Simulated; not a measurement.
**AlNi3: single-point calculation**

AlNi3 (P4/mmm, 4 atoms in the cell), computed with DFT PBEsol, scalar-relativistic, plane waves, PAW, PAW set soft_1, spin-polarised.

The structure derives from a Materials Project entry.

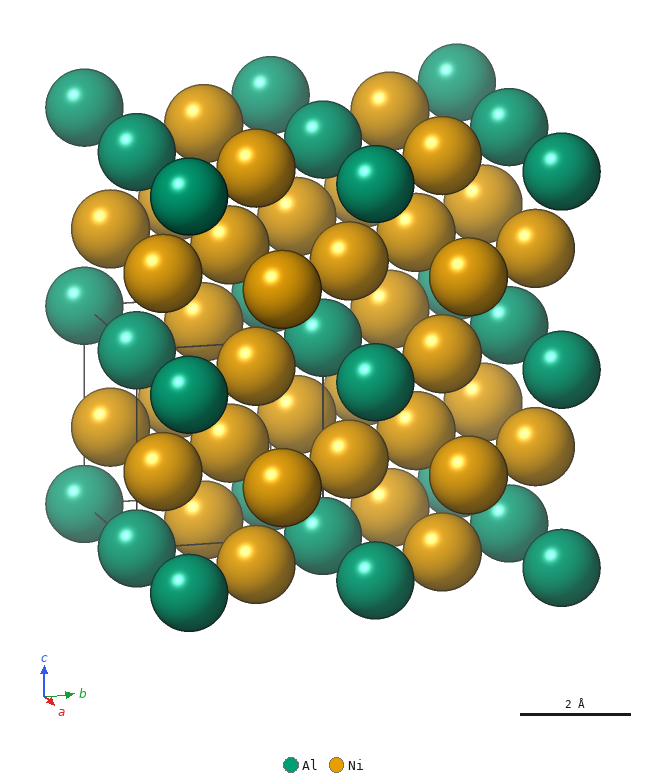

*The structure (spheres-only view of the cell of the calculation, repeated 2 × 2 × 2, seen slightly off an axis). An atom can appear more than once, as a periodic image.*

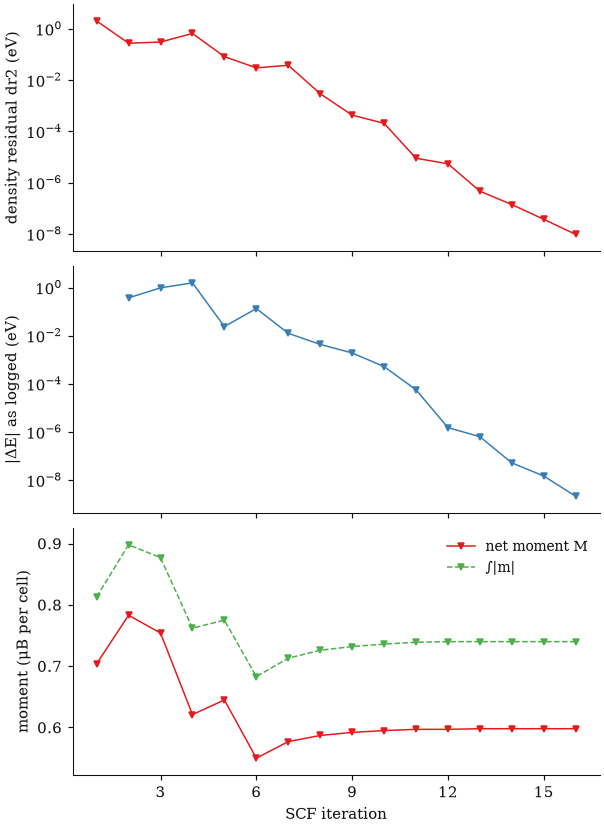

*Convergence of the self-consistent field: density residual dr2, size of the energy change and magnetic moment against the SCF iteration.*

The residual comes down, with one marked jump up, by a factor of about 2, at step 4. The net moment goes from 0.7 to 0.6 μB per cell.

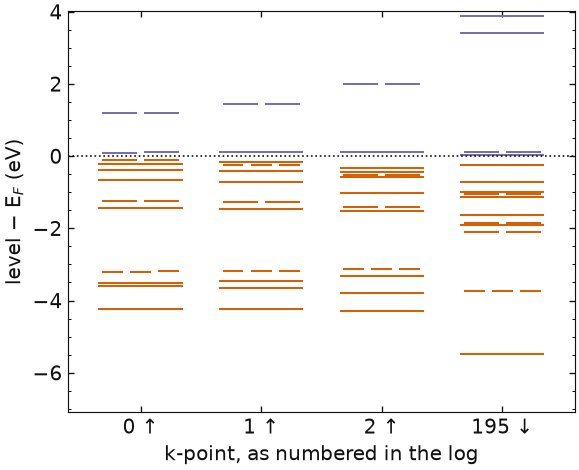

*Kohn–Sham levels near the Fermi level (dotted) at the few k-points that the log prints; levels within 0.02 eV of each other stand side by side.*

The system is metallic on the full mesh.

The input and output of the run follow.

### The input
```yaml
crystal:
  lattice:
    - [3.5190310892, 0.0, 0.0]
    - [0.0, 3.5190310892, 0.0]
    - [0.0, 0.0, 3.7125777991]
  atoms:
    - { symbol: Al, position: [0.0, 0.0, 0.0] }
    - { symbol: Ni, position: [0.0, 0.5, 0.5], spin: 0.28 }
    - { symbol: Ni, position: [0.5, 0.0, 0.5], spin: 0.28 }
    - { symbol: Ni, position: [0.5, 0.5, 0.0], spin: 0.28 }
basis:
  ecutwfc: 520.0
kpoints:
  mp_grid: { grid: [12, 12, 12] }
hamiltonian:
  xc: pbesol
  pseudopotentials: { kind: paw, paw: { folder: soft_1 } }
scf:
  occupations: { method: gaussian, width: 0.15 }
output:
  forces: true
  stress: true
  eigenvalues: true
  populations: true
magnetization:
  spin_polarized: true
```

Launched with:
```bash
dft run input.yaml --threads 4 --pin off --max-ram 8192MiB --backend cpu --events-out ev --progress --plain --runs-dir out
```

### What the program printed
```
Warning: [file] the record states the generating functional pbe (its physics header spells it `PBE`), which answers neither for hamiltonian.xc's functional nor for the pbesol family's — results may be inconsistent (PPs are generated against a specific XC)
Warning: [file] the record states the generating functional pbe (its physics header spells it `PBE`), which answers neither for hamiltonian.xc's functional nor for the pbesol family's — results may be inconsistent (PPs are generated against a specific XC)
Engine: dft, aarch64-unknown-linux-gnu
Pseudopotentials: kind: paw
Pseudopotential: Al, paw, valence charge 3, recommended cutoff 420 eV (normal), [file]
Pseudopotential: Ni, paw, valence charge 18, recommended cutoff 420 eV (normal), [file]
Functional definition: PBEsol
  exchange = pbesol_x
  correlation = pbesol_c
Crystal: 4 atoms, lattice volume = 45.975 Å³
Basis set: ecut = 520 eV, 1261 PW (Γ), exchange–correlation on 54×54×60 points (8 copies of the dense FFT grid, shifted against one another)
Bands: 35, of which v1, the nominal top of the filled ones, is band 29 counted from 1 (28 counted from 0)
Symmetry: 16 space group operations
Space group: P4/mmm (ITA 123), of the structure as read, at distance tolerance 3.6e-5 Å
Magnetic group: BNS 123.339 (UNI 999), of the structure as read, at distance tolerance 3.6e-5 Å
k-points: 196 of 1728
Non-local potential: Al, projectors of the file, l = 0: 2, l = 1: 2, l = 2: 1
Non-local potential: Ni, projectors of the file, l = 0: 3, l = 1: 2, l = 2: 3, l = 3: 1
PAW form: soft (Blöchl's): semilocal exchange-correlation on the pseudo side does not see the compensation charge
PAW frozen core: Al, regenerated for the run's functional, and the local potential with it (the file was generated under x = pbe(κ = 0.804, μ = 0.2195149727645171), c = pbe(β = 0.06672455060314922))
PAW frozen core: Ni, regenerated for the run's functional, and the local potential with it (the file was generated under x = pbe(κ = 0.804, μ = 0.2195149727645171), c = pbe(β = 0.06672455060314922))
PAW one-centre angular grid: Al, 110 points (default); XC on 64 Gauss nodes
PAW one-centre angular grid: Ni, 590 points (default); XC on 64 Gauss nodes
Initial density: superposition of atomic densities (chi_scale 0.1, normalization cell)
Starting moments: Σ|m| = 0.84 μB on 3 of 4 sites
Initial wavefunctions: pseudopotential atomic-orbital guess
Functional: x = pbesol(κ = 0.804, μ = 0.12345679012345678), c = pbesol(β = 0.046)
SCF iter   1: F=—  HF=-17938.874907 eV  |F-HF|=—  |Δ(HF+E_count)|=         —  Δρ=4.87e-2 (↑4.32e-2 ↓4.87e-2)  dr2=2.04e0  dr2_m=8.91e-3  M=0.704 μB ∫|m|=0.813 μB  β_m=0.30  ethr=3.10e-3  ⟨swp⟩=4.9  Hψ=47361  notcnv=0
Mixer restart at iter 1: flushing history
preconditioner: auto → Kerker (q_TF=auto, 2.828 Å⁻¹)  [metal: Δε(μ)=0.002 eV  Ē_g=6.906 eV  σ=0.150 eV  W_gap=0.01  n_scr=18 (ndim 8)  ℏωp=31.5 eV  f_vac=0.000  D(μ)=4.18/eV (n_scr^D=56)]
spin=Collinear: Kerker preconditioning applied to the charge; magnetization (m = ρ↑ − ρ↓) channel mixes plain (no charge-response kernel on spin).
SCF iter   2: F=—  HF=-17938.497641 eV  |F-HF|=—  |Δ(HF+E_count)|=   3.77e-1  Δρ=1.44e-2 (↑1.41e-2 ↓1.44e-2)  dr2=2.77e-1  dr2_m=1.68e-2  M=0.783 μB ∫|m|=0.898 μB  β_m=0.30  ethr=3.10e-3  ⟨swp⟩=2.5  Hψ=23180  notcnv=0  defer=484
SCF iter   3: F=—  HF=-17939.478272 eV  |F-HF|=—  |Δ(HF+E_count)|=   9.81e-1  Δρ=1.30e-2 (↑1.30e-2 ↓1.18e-2)  dr2=3.08e-1  dr2_m=6.17e-3  M=0.754 μB ∫|m|=0.877 μB  β_m=0.65  ethr=4.86e-4  ⟨swp⟩=2.6  Hψ=20634  notcnv=0  defer=483
SCF iter   4: F=—  HF=-17941.062036 eV  |F-HF|=—  |Δ(HF+E_count)|=    1.58e0  Δρ=2.32e-2 (↑1.65e-2 ↓2.32e-2)  dr2=6.67e-1  dr2_m=5.65e-3  M=0.621 μB ∫|m|=0.762 μB  β_m=0.32  ethr=4.86e-4  ⟨swp⟩=2.2  Hψ=22548  notcnv=0  defer=483
SCF iter   5: F=—  HF=-17941.037686 eV  |F-HF|=—  |Δ(HF+E_count)|=   2.43e-2  Δρ=9.10e-3 (↑5.44e-3 ↓9.10e-3)  dr2=8.33e-2  dr2_m=3.00e-3  M=0.645 μB ∫|m|=0.775 μB  β_m=0.56  ethr=4.86e-4  ⟨swp⟩=2.0  Hψ=22577  notcnv=0  defer=500
SCF iter   6: F=—  HF=-17941.172809 eV  |F-HF|=—  |Δ(HF+E_count)|=   1.35e-1  Δρ=6.83e-3 (↑5.17e-3 ↓6.83e-3)  dr2=3.03e-2  dr2_m=4.66e-4  M=0.550 μB ∫|m|=0.683 μB  β_m=0.78  ethr=1.46e-4  ⟨swp⟩=2.0  Hψ=23278  notcnv=0  defer=507
SCF iter   7: F=—  HF=-17941.185487 eV  |F-HF|=—  |Δ(HF+E_count)|=   1.27e-2  Δρ=6.83e-3 (↑5.39e-3 ↓6.83e-3)  dr2=3.83e-2  dr2_m=3.32e-4  M=0.577 μB ∫|m|=0.713 μB  β_m=0.67  ethr=5.31e-5  ⟨swp⟩=2.1  Hψ=23502  notcnv=0  defer=505
SCF iter   8: F=—  HF=-17941.189891 eV  |F-HF|=—  |Δ(HF+E_count)|=   4.40e-3  Δρ=1.72e-3 (↑1.44e-3 ↓1.72e-3)  dr2=2.98e-3  dr2_m=1.02e-5  M=0.587 μB ∫|m|=0.726 μB  β_m=0.72  ethr=5.31e-5  ⟨swp⟩=2.0  Hψ=20779  notcnv=0  defer=505
SCF iter   9: F=—  HF=-17941.191832 eV  |F-HF|=—  |Δ(HF+E_count)|=   1.94e-3  Δρ=6.76e-4 (↑4.08e-4 ↓6.76e-4)  dr2=4.33e-4  dr2_m=1.01e-5  M=0.592 μB ∫|m|=0.732 μB  β_m=0.86  ethr=5.23e-6  ⟨swp⟩=2.0  Hψ=18782  notcnv=0  defer=505
SCF iter  10: F=—  HF=-17941.192359 eV  |F-HF|=—  |Δ(HF+E_count)|=   5.27e-4  Δρ=5.64e-4 (↑2.39e-4 ↓5.64e-4)  dr2=2.09e-4  dr2_m=1.26e-5  M=0.595 μB ∫|m|=0.736 μB  β_m=0.93  ethr=7.59e-7  ⟨swp⟩=2.0  Hψ=18623  notcnv=0  defer=505
SCF iter  11: F=—  HF=-17941.192416 eV  |F-HF|=—  |Δ(HF+E_count)|=   5.74e-5  Δρ=9.88e-5 (↑8.13e-5 ↓9.88e-5)  dr2=9.04e-6  dr2_m=3.18e-7  M=0.597 μB ∫|m|=0.739 μB  β_m=0.97  ethr=3.67e-7  ⟨swp⟩=2.0  Hψ=19846  notcnv=0  defer=505
SCF iter  12: F=—  HF=-17941.192418 eV  |F-HF|=—  |Δ(HF+E_count)|=   1.54e-6  Δρ=7.23e-5 (↑5.61e-5 ↓7.23e-5)  dr2=5.49e-6  dr2_m=2.98e-8  M=0.597 μB ∫|m|=0.740 μB  β_m=0.95  ethr=1.59e-8  ⟨swp⟩=1.0  Hψ=13753  notcnv=0  defer=505
SCF iter  13: F=—  HF=-17941.192417 eV  |F-HF|=—  |Δ(HF+E_count)|=   6.45e-7  Δρ=2.07e-5 (↑1.87e-5 ↓2.07e-5)  dr2=4.69e-7  dr2_m=1.37e-9  M=0.598 μB ∫|m|=0.740 μB  β_m=0.98  ethr=9.64e-9  ⟨swp⟩=2.1  Hψ=17442  notcnv=0  defer=505
SCF iter  14: F=—  HF=-17941.192417 eV  |F-HF|=—  |Δ(HF+E_count)|=   5.27e-8  Δρ=1.14e-5 (↑1.14e-5 ↓1.01e-5)  dr2=1.41e-7  dr2_m=2.92e-10  M=0.598 μB ∫|m|=0.740 μB  β_m=0.99  ethr=8.22e-10  ⟨swp⟩=1.1  Hψ=13809  notcnv=0  defer=505
SCF iter  15: F=—  HF=-17941.192417 eV  |F-HF|=—  |Δ(HF+E_count)|=   1.50e-8  Δρ=7.41e-6 (↑3.99e-6 ↓7.41e-6)  dr2=3.76e-8  dr2_m=1.37e-9  M=0.598 μB ∫|m|=0.740 μB  β_m=0.71  ethr=2.48e-10  ⟨swp⟩=2.0  Hψ=20069  notcnv=0  defer=505
SCF iter  16: F=-17941.192417 eV  HF=-17941.192417 eV  |F-HF|=9.16e-9  |Δ(HF+E_count)|=   2.16e-9  Δρ=3.33e-6 (↑2.14e-6 ↓3.33e-6)  dr2=9.66e-9  dr2_m=1.62e-10  M=0.598 μB ∫|m|=0.740 μB  ethr=6.60e-11  ⟨swp⟩=6.7  Hψ=52211  notcnv=0
SCF 1 converged in 16 iterations: F = -17941.192417 eV  dr2 = 9.66e-9
  greatest PAW one-centre occupation: 1.001 electrons in one spin orbital (limit 2), on the Ni atom at site 3 (counted from 0), in its partial waves of l = 1
SCF converged after 16 iterations
Magnetization: 0.5976 μB (28.7988 up, 28.2012 down)
Absolute magnetization: 0.7402 μB (∫|ρ↑−ρ↓|, with the PAW one-centre terms)
Spin contamination: 0.0108 ħ² per cell (⟨S²⟩ above its minimum at these occupations)
Per-site moments (μB) at R_I (Å): [(-0.01268975538236308, 1.0264364328815858), (0.22606291568322617, 1.0264364328815858), (0.22606291568322634, 1.0264364328815858), (0.21041549485865552, 1.0264364328815858)]
Free energy (F): -17941.192417 eV
Harris-Foulkes:  -17941.192417 eV  (|F-HF|=9.16e-9)
Internal energy: -17941.147966 eV  (E = F + TS)
E sigma→0 (E₀):  -17941.170192 eV
Entropy (-TS):   -0.044451 eV (-11.113 meV/atom)
Fermi energy:    15.142719 eV
--- Per-component energies (eV) ---
  E_band       = -964.897488
  E_kinetic    = 1046.658327
  E_local      = -10000.722333  (includes V_loc(G=0)·N_el)
  E_nonlocal   = -334.706977
  E_hartree    = 5294.777236
  E_xc         = -375.273607
  E_vxc        = -467.238371  (∫ρ·V_xc dr)
  E_paw        = -5324.931645  (= ΣΔE_a)
  E_vpaw       = -1798.455993  (= ΣTr[D̂ρ^β])
  E_aug_tail   = 0.001142  (compensation charges beyond the density's cutoff)
  E_ewald      = -8247.561116
  E_core_change = 0.611007  (= ΣΔE_core)
  E_smearing   = -0.044451  (= −TS)
  E_closure    = 0.000000  (closes the sum)
  Σ components = -17941.192417   (vs F -17941.192417, Δ=0.00e0)
--- Forces (eV/Å), atoms counted from 1 ---
  atom   1  Al    -0.00000000     0.00000000     0.00000000
  atom   2  Ni     0.00000000    -0.00000000     0.00000000
  atom   3  Ni     0.00000000     0.00000000     0.00000000
  atom   4  Ni    -0.00000000    -0.00000000     0.00000000
  max |Σ_I F_I| component: 3.35e-29 eV/Å
--- Stress (GPa, compression-positive) ---
       -7.701730       0.000000       0.000000
        0.000000      -7.701730       0.000000
        0.000000       0.000000     -13.164422
  P = ⅓ Tr σ = -9.5226 GPa (-95.226 kbar)
--- Band table (eV; the first three rows and the last of 392) ---
  k-point 0 ↑: bands = ["-87.6128", "-87.5785", "-87.5594", "-48.1956", "-48.1956", "-48.1907", "-48.1364", "-48.1364", "-48.1110", "-48.0720", "-48.0502", "-48.0502", "5.2576", "10.9110", "11.5346", "11.6317", "11.9458", "11.9458", "11.9570", "13.6943", "13.8991", "13.8991", "14.4939", "14.7464", "14.9204", "15.0404", "15.0404", "15.2435", "15.2439", "16.3364", "16.3364", "20.9686", "21.9215", "22.4919", "26.8371"]
  k-point 1 ↑: bands = ["-87.6126", "-87.5787", "-87.5594", "-48.1945", "-48.1945", "-48.1888", "-48.1372", "-48.1372", "-48.1111", "-48.0741", "-48.0506", "-48.0506", "5.3354", "10.9195", "11.4792", "11.6791", "11.9622", "11.9622", "11.9729", "13.6767", "13.8592", "13.8592", "14.4242", "14.7429", "14.8882", "14.8882", "14.8916", "14.9842", "15.2440", "16.5874", "16.5874", "21.4196", "21.9111", "22.5466", "26.5401"]
  k-point 2 ↑: bands = ["-87.6119", "-87.5794", "-87.5594", "-48.1912", "-48.1912", "-48.1830", "-48.1396", "-48.1396", "-48.1112", "-48.0802", "-48.0515", "-48.0515", "5.5671", "10.8537", "11.3639", "11.8162", "12.0102", "12.0102", "12.0180", "13.6269", "13.7436", "13.7436", "14.1296", "14.5770", "14.6178", "14.6178", "14.7135", "14.8255", "15.2441", "17.1553", "17.1553", "21.8808", "22.2290", "22.9912", "25.3781"]
  k-point 195 ↓: bands = ["-87.3462", "-87.2906", "-87.2906", "-47.9565", "-47.9565", "-47.9301", "-47.9142", "-47.8403", "-47.8403", "-47.8003", "-47.7779", "-47.7289", "9.6514", "11.4112", "11.4195", "11.4195", "13.0417", "13.0417", "13.2238", "13.3028", "13.3028", "13.5169", "14.0127", "14.0987", "14.0987", "14.1613", "14.4265", "14.8965", "15.1745", "15.2658", "15.2658", "18.5429", "19.0224", "19.3205", "19.3205"]
--- Löwdin populations: 4 sites ---
  site symbol       q [e]    m [muB]
     0     Al      3.5473    -0.0343
     1     Ni     17.6200     0.2231
     2     Ni     17.6200     0.2231
     3     Ni     17.6190     0.2072
  spilling = 0.010415 (of n_electrons = 57.000000)
```

### File populations.tsv
```
# site	symbol	l	j	q_up	q_dn
# orbitals = lowdin
# n_electrons = 57.000000
# spilling = 0.010415
0	Al	0_3S	-	0.578840	0.576934
0	Al	1_3P	-	1.177684	1.213865
1	Ni	0_3S	-	0.994317	0.994386
1	Ni	0_4S	-	0.361056	0.365621
1	Ni	1_3P	-	2.995461	2.995604
1	Ni	2_3D	-	4.570741	4.342847
2	Ni	0_3S	-	0.994317	0.994386
2	Ni	0_4S	-	0.361056	0.365621
2	Ni	1_3P	-	2.995461	2.995604
2	Ni	2_3D	-	4.570741	4.342847
3	Ni	0_3S	-	0.993486	0.993563
3	Ni	0_4S	-	0.351250	0.355381
3	Ni	1_3P	-	2.994485	2.994651
3	Ni	2_3D	-	4.573848	4.362306
```

### Key numbers

| quantity | value |
| --- | --- |
| outcome | converged |
| space group (tolerance 0.01 Å) | P4/mmm (123) |
| electrons treated | 57 |
| free energy | −17941.1924 eV |
| Fermi energy | 15.143 eV |
| gap on the k-point mesh | none (metallic) |
| net moment of the cell | 0.60 μB |
| integrated absolute moment | 0.74 μB |
| pressure | −9.52 GPa |
| largest force (length of the vector) | under 0.001 eV/Å |
| hardware | 4 threads of Arm Neoverse V2, 24 GiB of memory available, shared host |
| wall time | 28 s (CPU time 1.7 min) |
| peak memory | 0.84 GiB |

### Remarks

The electronic state found may not be the lowest one. Warnings of the run: the PAW datasets were made with another functional. The cell is under a tension of 9.5 GPa at this level, so it is not at its equilibrium volume.
